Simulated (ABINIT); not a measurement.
# Electron bands of CsSnBr₃

CsSnBr₃ (space group Pm3̄m, No. 221), with a = 5.785 Å. The bands below were computed with PBE in ABINIT (a plane-wave cutoff of 871 eV). Dots are the computed points. Zero is the top of the valence band.

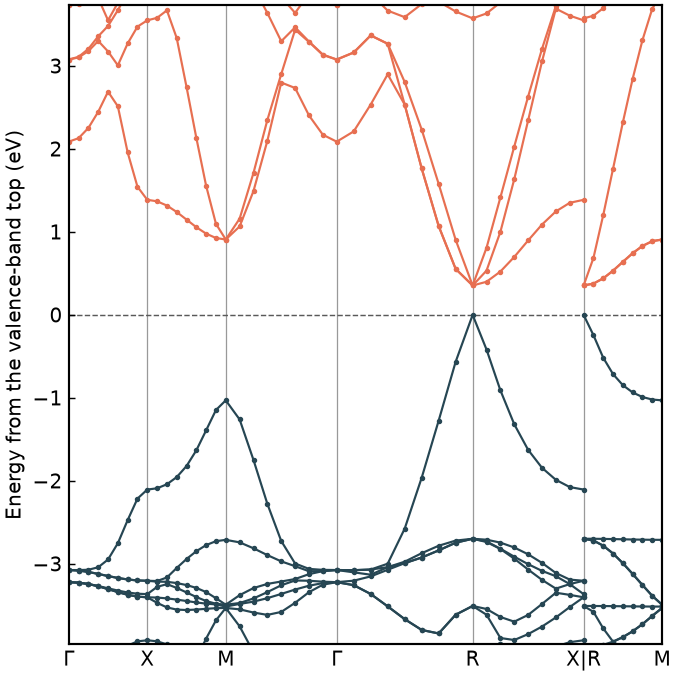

Both band edges lie at R on this path. The gap is 0.35 eV and direct on this path, to within 0.01 eV. Spin–orbit coupling is left out; with Sn in the crystal it would split and shift some of these bands, gaps included.

| point | highest filled (eV) | lowest empty (eV) | difference (eV) |
| --- | --- | --- | --- |
| Γ | −3.07 | 2.09 | 5.16 |
| X | −2.11 | 1.39 | 3.49 |
| M | −1.03 | 0.91 | 1.94 |
| R | 0.00 | 0.35 | 0.35 |

Wall times in the study that this comes from, which may hold more runs than are used here (ABINIT, PBE, CsSnBr3, 5 atoms, cutoff 32 Ha), all on 8 MPI ranks of Arm Neoverse V2, shared host:

| run | k-mesh | wall time |
| --- | --- | --- |
| SCF | 4×4×4 | 33 s |
| bands | – | 60 s |

Each time is that of one step. Some steps read the files of earlier runs, which need not all be listed here.
